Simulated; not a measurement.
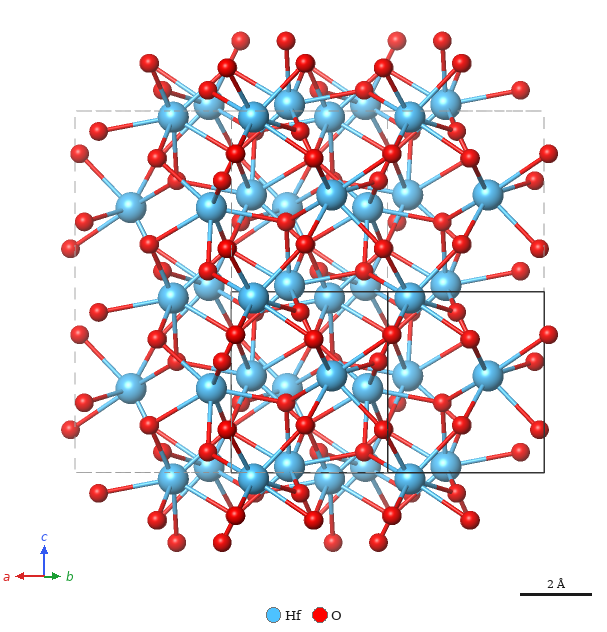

We look at a ball-and-stick model of the crystal along [110]. The picture spans 2×1×2 cells, one conventional unit cell being drawn with solid lines. A few atoms beyond the faces are included.

The cell is given by a = 4.957 Å, b = 9.813 Å, c = 5.121 Å, α = 90.00°, β = 90.00°, γ = 90.00°.

Bonds shown: Hf–O up to 2.58 Å (cut-off distances).

The composition is HfO$_{2}$.

Q: What lies around Hf?

A: Each Hf has seven O at about 2.0 to 2.2 Å. Not all metal-metal contacts are counted.

Q: What extended units do the bonds make?

A: The bonds build a three-dimensional framework.

The initial geometry was a structure as deposited in the Crystallography Open Database. The cell was then strained or its atoms displaced on purpose. The atoms were relaxed in a fixed cell with the program, DFT, PBE, plane-wave PAW, scalar-relativistic, frozen cores.

At this level of theory the cell isn't at rest (compressed, at 22 GPa), so its distances can differ from those at equilibrium, the more so the softer the solid.

The run behind this (24 atoms in its input) needed 29 s of wall time on 4 threads of AMD EPYC 9R45 (Zen 5), with a peak memory of 1.7 GiB. The host was shared, so the time is rough. The program was a development build.
